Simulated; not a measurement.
**Ta_Al in Al2HgS4 (I-4), charge 0**

Aim: the structure, spin and electronic states of Ta_Al in Al2HgS4 (I-4) with charge 0. The model is a cell of 56 host atoms with 1 Al taken out and 1 Ta put in.

Program: an electronic-structure code. Level of theory: plane-wave PAW DFT, PBEsol; relaxation and single points of a defect supercell. Results are calculated unless marked as measured.

### 1. The starting structure

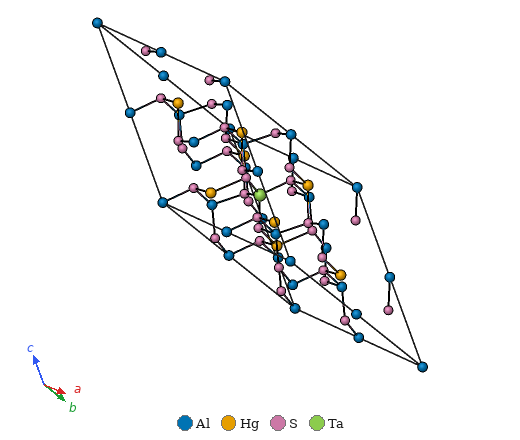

The starting structure, seen slightly off an axis (aluminium blue, mercury orange, sulfur pink, tantalum green). Bonds to atoms that aren't drawn are left out. Some periodic images of atoms are drawn too.

The cell holds 56 atoms: 15 Al, 8 Hg, 32 S and 1 Ta. Cell: a = 12.839 Å, b = 12.839 Å, c = 12.839 Å, α = 129.2°, β = 129.2°, γ = 74.7°. It derives from Al2HgS4 (space group I-4). Nearest the centre at fractional (0.625, 0.375, 0.750): Ta36 at 0.00 Å, S54 at 2.26 Å, S39 at 2.26 Å, S14 at 2.26 Å, S41 at 2.26 Å, Al44 at 3.75 Å, Hg45 at 3.75 Å, Al9 at 3.75 Å.

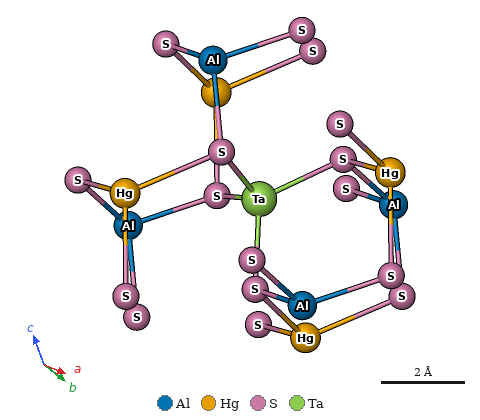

The atoms within 5 Å of the centre.

Structure file:

```xyz
56
Lattice="-5.5083 5.5083 10.2057 5.5083 -5.5083 10.2057 5.5083 5.5083 -10.2057" Properties=species:S:1:pos:R:3 pbc="T T T"
Al    2.7542    0.0000    2.5514
Al    0.0000    0.0000    5.1028
Hg    0.0000    0.0000    0.0000
S     1.2609   -1.2552    3.7011
S     1.4932    4.0094   -1.4017
S     1.4989    1.4932    1.4017
S     1.2552    1.2609    6.5045
Al    5.5083    2.7542   -2.5514
Al    2.7542    2.7542    0.0000
Hg    2.7542    2.7542   -5.1028
S     4.0151    1.4989   -1.4017
S     4.2474    6.7635   -6.5045
S     4.2531    4.2474   -3.7011
S     4.0094    4.0151    1.4017
Al    5.5083   -2.7542    7.6542
Al    2.7542   -2.7542   10.2057
Hg    2.7542   -2.7542    5.1028
S     4.0151   -4.0094    8.8039
S     4.2474    1.2552    3.7011
S     4.2531   -1.2609    6.5045
S     4.0094   -1.4932   11.6074
Al    8.2625    0.0000    2.5514
Al    5.5083    0.0000    5.1028
Hg    5.5083    0.0000    0.0000
S     6.7692   -1.2552    3.7011
S     7.0015    4.0094   -1.4017
S     7.0072    1.4932    1.4017
S     6.7635    1.2609    6.5045
Al    0.0000    2.7542    7.6542
Al   -2.7542    2.7542   10.2057
Hg   -2.7542    2.7542    5.1028
S    -1.4932    1.4989    8.8039
S    -1.2609    6.7635    3.7011
S    -1.2552    4.2474    6.5045
S    -1.4989    4.0151   11.6074
Ta    2.7542    5.5083    2.5514
Al    0.0000    5.5083    5.1028
Hg    0.0000    5.5083    0.0000
S     1.2609    4.2531    3.7011
S     1.4932    9.5177   -1.4017
S     1.4989    7.0015    1.4017
S     1.2552    6.7692    6.5045
Al    2.7542    0.0000   12.7571
Al    0.0000    0.0000   15.3085
Hg    0.0000    0.0000   10.2057
S     1.2609   -1.2552   13.9068
S     1.4932    4.0094    8.8039
S     1.4989    1.4932   11.6074
S     1.2552    1.2609   16.7102
Al    5.5083    2.7542    7.6542
Al    2.7542    2.7542   10.2057
Hg    2.7542    2.7542    5.1028
S     4.0151    1.4989    8.8039
S     4.2474    6.7635    3.7011
S     4.2531    4.2474    6.5045
S     4.0094    4.0151   11.6074
```

The host's dielectric constants go in as inputs: (6.12, 6.12, 5.71) for the electrons alone, (10.48, 10.48, 9.47) with the ions, computed on the host (DFPT, PBEsol).

The cell's shortest repeat is 11.0 Å.

### 2. Relaxing the atoms, PBEsol

The atoms start from small random displacements, which break the site symmetry. Forces are taken at one point at (¼, ¼, ¼).

q0.relax/input.yaml

```yaml
crystal:
  lattice:
    - [-2.75415189, 2.75415189, 5.10282578]
    - [2.75415189, -2.75415189, 5.10282578]
    - [2.75415189, 2.75415189, -5.10282578]
  atoms:
    - { symbol: Al, position: [0.25, 0.75, 0.5] }
    - { symbol: Al, position: [0.5, 0.5, 0.0] }
    - { symbol: Hg, position: [0.0, 0.0, 0.0] }
    - { symbol: S, position: [0.13477845, 0.59156486, 0.00103587] }
    - { symbol: S, position: [0.59052899, 0.13374258, 0.99896413] }
    - { symbol: S, position: [0.40843514, 0.40947101, 0.54321359] }
    - { symbol: S, position: [0.86625742, 0.86522155, 0.45678641] }
  supercell: [2, 2, 2]
  defects: [{ substitution: { at: 35, symbol: Ta } }]
basis:
  ecutwfc: 420
  xc_grid: 2
hamiltonian:
  xc: pbesol
kpoints:
  mp_grid: { grid: [1, 1, 1], shift: [0.25, 0.25, 0.25] }
scf:
  occupations: { method: fixed }
  max_iter: 100
output:
  forces: true
  charged_corrections: { epsilon: [6.12, 6.12, 5.71], static_epsilon: [10.48, 10.48, 9.47] }
relax:
  f_tol: 0.02
  max_steps: 80
  random_displacement: { seed: 4657 }
checkpoint:
  write: "../q0.relax.run"
  compress: false
  write_wavefunctions: true
  write_every: 100000
```

Started as:

```bash
> dft run input.yaml --threads 4 --pin off --max-ram 6594MiB --backend cpu --events-out ev --progress --plain --runs-dir out
```

Numbers of over 12 decimals in the logs are rounded to 6 here.

Log:

```text
[... repeated set-up lines and file paths are left out, and long positions are rounded to six places ...]
Engine: dft, aarch64-unknown-linux-gnu
Pseudopotentials: kind: paw
Pseudopotential: Al, paw, valence charge 3, recommended cutoff 420 eV (normal), Al.paw
Pseudopotential: Hg, paw, valence charge 20, recommended cutoff 420 eV (normal), Hg.paw
Pseudopotential: S, paw, valence charge 6, recommended cutoff 420 eV (normal), S.paw
Pseudopotential: Ta, paw, valence charge 13, recommended cutoff 420 eV (normal), Ta.paw
Functional definition: PBEsol
  exchange = pbesol_x
  correlation = pbesol_c
Crystal: 56 atoms, lattice volume = 1238.615 Å³
Basis set: ecut = 420 eV, 24211 PW (Γ), exchange–correlation on 180×180×180 points (8 copies of the dense FFT grid, shifted against one another)
Bands: 261, of which v1, the nominal top of the filled ones, is band 205 counted from 1 (204 counted from 0)
Symmetry: 1 space group operations
k-points: 1
Non-local potential: Al, projectors of the file, l = 0: 2, l = 1: 2, l = 2: 1
Non-local potential: Hg, projectors of the file, l = 0: 3, l = 1: 2, l = 2: 2, l = 3: 1
Non-local potential: S, projectors of the file, l = 0: 2, l = 1: 2, l = 2: 2
Non-local potential: Ta, projectors of the file, l = 0: 3, l = 1: 2, l = 2: 2, l = 3: 1
PAW form: soft (Blöchl's): semilocal exchange-correlation on the pseudo side does not see the compensation charge
PAW frozen core: Al, regenerated for the run's functional, and the local potential with it (the file was generated under x = pbe(κ = 0.804, μ = 0.219515), c = pbe(β = 0.066725))
PAW frozen core: Hg, regenerated for the run's functional, and the local potential with it (the file was generated under x = pbe(κ = 0.804, μ = 0.219515), c = pbe(β = 0.066725))
PAW frozen core: S, regenerated for the run's functional, and the local potential with it (the file was generated under x = pbe(κ = 0.804, μ = 0.219515), c = pbe(β = 0.066725))
PAW frozen core: Ta, regenerated for the run's functional, and the local potential with it (the file was generated under x = pbe(κ = 0.804, μ = 0.219515), c = pbe(β = 0.066725))
PAW one-centre angular grid: Al, 110 points (default); XC on 64 Gauss nodes
PAW one-centre angular grid: Hg, 590 points (default); XC on 64 Gauss nodes
PAW one-centre angular grid: S, 110 points (default); XC on 64 Gauss nodes
PAW one-centre angular grid: Ta, 590 points (default); XC on 64 Gauss nodes
Initial density: superposition of atomic densities (neutral atoms: chi_scale 0, normalization atom), corrected by the library's trained network
Initial wavefunctions: pseudopotential atomic-orbital guess
Functional: x = pbesol(κ = 0.804, μ = 0.123457), c = pbesol(β = 0.046)
SCF iter   1: F=—  HF=-155378.550864 eV  |F-HF|=—  |Δ(HF+E_count)|=         —  Δρ=8.44e-3  dr2=2.04e0  ethr=1.77e-3  ⟨swp⟩=5.0  Hψ=832  notcnv=0  defer=53
preconditioner: auto → Resta (q_TF=auto, 2.269 Å⁻¹)  ε∞=4.9  [insulator: Δε(μ)=0.496 eV  Ē_g=9.794 eV  n_scr=250 (ndim 8)  ℏωp=19.4 eV  f_vac=0.002  ε∞_Penn≈4.9]
SCF iter   2: F=—  HF=-155378.223864 eV  |F-HF|=—  |Δ(HF+E_count)|=   3.27e-1  Δρ=3.26e-3  dr2=2.56e-1  ethr=4.98e-4  ⟨swp⟩=3.0  Hψ=454  notcnv=0  defer=54
SCF iter   3: F=—  HF=-155378.178808 eV  |F-HF|=—  |Δ(HF+E_count)|=   4.51e-2  Δρ=1.83e-3  dr2=5.71e-2  ethr=6.24e-5  ⟨swp⟩=4.0  Hψ=414  notcnv=0  defer=54
SCF iter   4: F=—  HF=-155378.168654 eV  |F-HF|=—  |Δ(HF+E_count)|=   1.02e-2  Δρ=7.97e-4  dr2=1.29e-2  ethr=1.39e-5  ⟨swp⟩=3.0  Hψ=289  notcnv=0  defer=54
SCF iter   5: F=—  HF=-155378.165949 eV  |F-HF|=—  |Δ(HF+E_count)|=   2.70e-3  Δρ=1.72e-4  dr2=6.70e-4  ethr=3.16e-6  ⟨swp⟩=3.0  Hψ=413  notcnv=0  defer=54
SCF iter   6: F=—  HF=-155378.166998 eV  |F-HF|=—  |Δ(HF+E_count)|=   1.05e-3  Δρ=4.66e-5  dr2=5.11e-5  ethr=1.63e-7  ⟨swp⟩=2.0  Hψ=334  notcnv=0  defer=54
SCF iter   7: F=-155378.167002 eV  HF=-155378.167002 eV  |F-HF|=2.07e-7  |Δ(HF+E_count)|=   4.47e-6  Δρ=1.33e-5  dr2=3.44e-6  ethr=2.44e-9  ⟨swp⟩=5.0  Hψ=805  notcnv=0
SCF 1 converged in 7 iterations: F = -155378.167002 eV  dr2 = 3.44e-6
  greatest PAW one-centre occupation: 1.000 electrons in one spin orbital (limit 2), on the Hg atom at site 37 (counted from 0), in its partial waves of l = 0
relax step   1: F+E_penalty+E_count = -155378.16700186 eV  Δ(F+E_penalty+E_count) = +0.000e0 eV  max|allowed force component| = 1.546e0 eV/Å  Δτ_max = 0.0000 Å  (7 SCF iters, dr2 threshold 1.00e-5 eV, accepted)
[... the SCF cycles and remarks between the steps are left out from here to the last step ...]
relax step   2: F+E_penalty+E_count = -155379.25324261 eV  Δ(F+E_penalty+E_count) = -1.086e0 eV  max|allowed force component| = 5.247e-1 eV/Å  Δτ_max = 0.1572 Å  (6 SCF iters, dr2 threshold 1.00e-4 eV, accepted)
relax step   3: F+E_penalty+E_count = -155379.39311039 eV  Δ(F+E_penalty+E_count) = -1.399e-1 eV  max|allowed force component| = 3.897e-2 eV/Å  Δτ_max = 0.0586 Å  (6 SCF iters, dr2 threshold 1.72e-5 eV, accepted)
relax step   4: F+E_penalty+E_count = -155379.39432554 eV  Δ(F+E_penalty+E_count) = -1.215e-3 eV  max|allowed force component| = 1.113e-1 eV/Å  Δτ_max = 0.0273 Å  (7 SCF iters, accepted)
relax step   5: F+E_penalty+E_count = -155379.39656616 eV  Δ(F+E_penalty+E_count) = -2.241e-3 eV  max|allowed force component| = 3.982e-3 eV/Å  Δτ_max = 0.0171 Å  (6 SCF iters, dr2 threshold 7.74e-7 eV, accepted)
iter 1 solved again at ethr=6.46e-11 eV; its pass at ethr=3.10e-3 eV (dr2=2.65e-7 eV) is discarded
SCF iter   1: F=—  HF=-155379.396513 eV  |F-HF|=—  |Δ(HF+E_count)|=         —  Δρ=4.29e-6  dr2=2.65e-7  ethr=6.46e-11  ⟨swp⟩=1.0  Hψ=616  notcnv=0  defer=49
SCF iter   2: F=—  HF=-155379.396566 eV  |F-HF|=—  |Δ(HF+E_count)|=   5.29e-5  Δρ=2.62e-6  dr2=1.17e-7  ethr=6.46e-11  ⟨swp⟩=2.0  Hψ=213  notcnv=0  defer=49
SCF iter   3: F=-155379.396566 eV  HF=-155379.396566 eV  |F-HF|=3.49e-9  |Δ(HF+E_count)|=   5.37e-8  Δρ=8.60e-7  dr2=1.17e-8  ethr=2.44e-11  ⟨swp⟩=4.0  Hψ=668  notcnv=0
SCF 6 converged in 3 iterations: F = -155379.396566 eV  dr2 = 1.17e-8
relax step   6: F+E_penalty+E_count = -155379.39656621 eV  Δ(F+E_penalty+E_count) = -4.694e-8 eV  max|allowed force component| = 4.001e-3 eV/Å  Δτ_max = 0.0000 Å  (3 SCF iters, accepted)
NSCF: frozen V_eff on 1 k-points
the band table was solved once a step of the walk had ended and its energy, with any forces and stress, was formed, with the checks that follow a solve (1194 applications of the Hamiltonian). They found nothing against the state; [...]
SCF converged after 3 iterations
Free energy (F): -155379.396566 eV
Harris-Foulkes:  -155379.396566 eV  (|F-HF|=3.49e-9)
Internal energy: -155379.396566 eV  (E = F + TS)
E sigma→0 (E₀):  -155379.396566 eV
Fermi energy:    7.520982 eV
--- Per-component energies (eV) ---
  E_band       = -4624.548790
  E_kinetic    = 8970.652311
  E_local      = -37825.659531  (includes V_loc(G=0)·N_el)
  E_nonlocal   = 1701.153802
  E_hartree    = 15962.856626
  E_xc         = -5633.747960
  E_vxc        = -5528.391941  (∫ρ·V_xc dr)
  E_paw        = -112190.747089  (= ΣΔE_a)
  E_vpaw       = -3868.024056  (= ΣTr[D̂ρ^β])
  E_aug_tail   = 0.007416  (compensation charges beyond the density's cutoff)
  E_ewald      = -26369.024461
  E_core_change = 5.112320  (= ΣΔE_core)
  E_smearing   = -0.000000  (= −TS)
  E_closure    = 0.000000  (closes the sum)
  Σ components = -155379.396566   (vs F -155379.396566, Δ=0.00e0)
--- Forces (eV/Å), atoms counted from 1 ---
  atom   1  Al    -0.00049284     0.00268913     0.00065853
  atom   2  Al    -0.00021397     0.00007272     0.00212790
  [... 6 atoms left out ...]
  atom   9  Al     0.00127942     0.00180030     0.00069351
  [... 4 atoms left out ...]
  atom  14  S      0.00012433    -0.00073639    -0.00031358
  [... 15 atoms left out ...]
  atom  30  Al     0.00040716    -0.00316569     0.00068054
  [... 5 atoms left out ...]
  atom  36  Ta    -0.00147360    -0.00198422     0.00359732
  [... 1 atom left out ...]
  atom  38  Hg    -0.00031668     0.00095670     0.00015868
  atom  39  S     -0.00043164     0.00122610    -0.00104255
  [... 1 atom left out ...]
  atom  41  S     -0.00268627    -0.00110524    -0.00038555
  [... 2 atoms left out ...]
  atom  44  Al    -0.00121755    -0.00007794    -0.00063083
  atom  45  Hg     0.00018493    -0.00108116     0.00063187
  [... 8 atoms left out ...]
  atom  54  S      0.00327991    -0.00297461    -0.00065380
  [... 2 atoms left out ...]
  max |Σ_I F_I| component: 3.34e-5 eV/Å
--- Band table (eV) ---
  k-point 0: bands = ["-108.3805", "-108.3803", "-108.3803", "-108.3802", [... 253 left out ...] "11.7440", "11.7633", "11.7685", "11.8313"]
--- Relaxed structure (6 steps of the walk, 6 accepted, 0 SCFs on fresh bases) ---
  F+E_penalty+E_count = -155379.39656621 eV   max|allowed force component| = 4.001e-3 eV/Å
  atoms:
    - { symbol: Al, position: [0.125134, 0.375462, 0.249911] }
    - { symbol: Al, position: [0.248853, 0.248453, -0.002023] }
    [... 6 atoms left out ...]
    - { symbol: Al, position: [0.242098, 0.246456, 0.493096] }
    [... 4 atoms left out ...]
    - { symbol: S, position: [0.428924, 0.427911, 0.728334] }
    [... 15 atoms left out ...]
    - { symbol: Al, position: [0.753014, 0.249186, 0.006855] }
    [... 5 atoms left out ...]
    - { symbol: Ta, position: [0.624710, 0.374903, 0.750129] }
    [... 1 atom left out ...]
    - { symbol: Hg, position: [0.495798, -0.009117, 0.494426] }
    - { symbol: S, position: [0.571550, 0.300273, 0.501323] }
    [... 1 atom left out ...]
    - { symbol: S, position: [0.699380, 0.200814, 0.771733] }
    [... 2 atoms left out ...]
    - { symbol: Al, position: [0.750249, 0.757206, 0.003945] }
    - { symbol: Hg, position: [0.496159, 0.501628, 0.005564] }
    [... 8 atoms left out ...]
    - { symbol: S, position: [0.798911, 0.570547, 0.998870] }
    [... 2 atoms left out ...]
```

It took 83 s on 4 threads of Arm Neoverse V1, shared host; peak memory 2.2 GiB; 5.3 min of CPU time.

Relaxation path:

```csv
step,energy less that of the first step (eV),largest force component (eV/Å)
1,0.0000,1.5455
2,-1.0862,0.5247
3,-1.2261,0.0390
4,-1.2273,0.1113
5,-1.2296,0.0040
6,-1.2296,0.0040
```

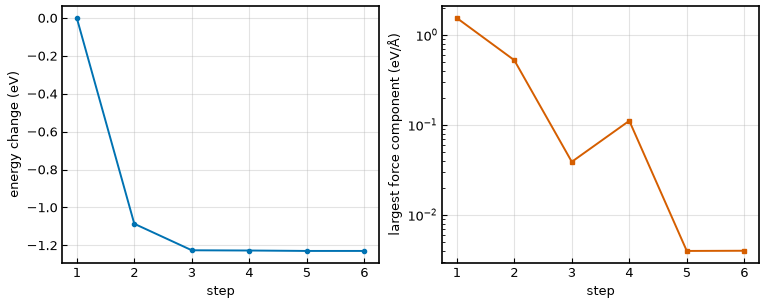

Energy and largest force along the relaxation.

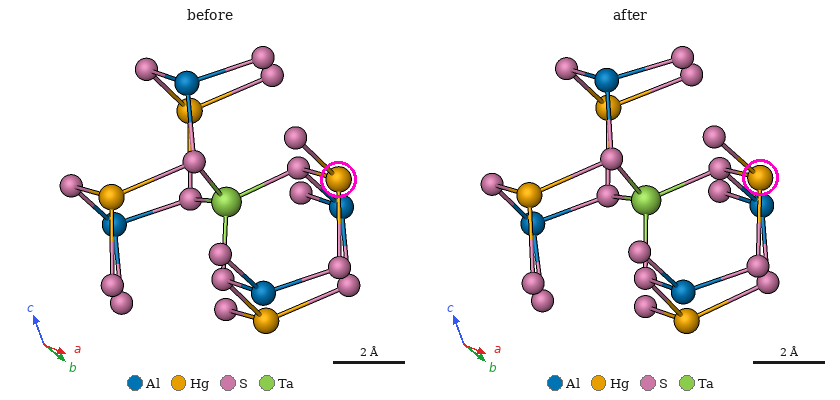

Before and after: the atoms that start within 5 Å of the centre. Hg17, which moves most, is ringed if it is among them.

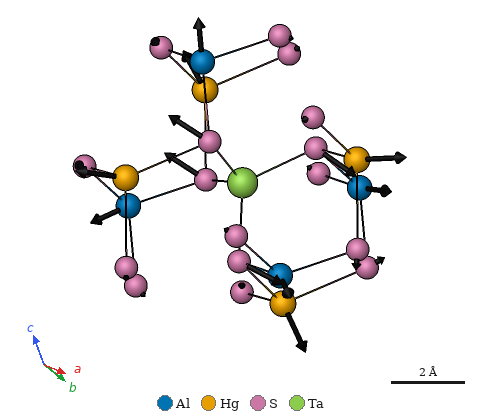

Displacements in the relaxation from the typed sites near the centre, exaggerated, the mean shift taken out; the longest in the cell stands for 0.10 Å.

The atoms that moved most (Å, from the sites as typed, ahead of the random displacement, the mean shift of all atoms taken out):

```csv
atom,dx,dy,dz,length
Hg17,-0.003,0.063,0.076,0.098
Hg52,0.002,-0.063,0.073,0.097
Hg45,0.060,0.002,-0.074,0.095
Hg38,-0.059,-0.002,-0.074,0.094
S54,-0.004,-0.002,0.086,0.087
S39,0.005,0.004,0.086,0.086
S41,0.005,-0.002,-0.085,0.085
S14,-0.004,0.004,-0.085,0.085
```

The largest force component ends at 0.0040 eV/Å, within the tolerance of 0.02 eV/Å. The energy fell by 1.23 eV, counted from the randomly displaced start.

Neighbours of Ta36 at the end:

```csv
atom,distance (Å)
S41,2.304
S14,2.304
S39,2.304
S54,2.304
Al44,3.825
Al37,3.826
Al30,3.827
Al9,3.828
Hg45,3.848
Hg38,3.848
Hg17,3.851
Hg52,3.851
```

(Part 1 of 2 ends here.)

[Logs are printed without paths, hosts, clocks, repeated set-up lines and the standing remarks that a program may print on its own settings, such as how far it seeks lower states.]

[Hosts, paths, dates, database ids (printed as entryN), source tags and the programs' standing remarks are cut or masked in the printed files.]

[A defect's name tells the site on which it was built; relaxed atoms can leave that site.]

[For some hosts the program warned that the k-mesh of the response run may be too coarse for force constants and the static dielectric constant; such warnings are not shown here.]
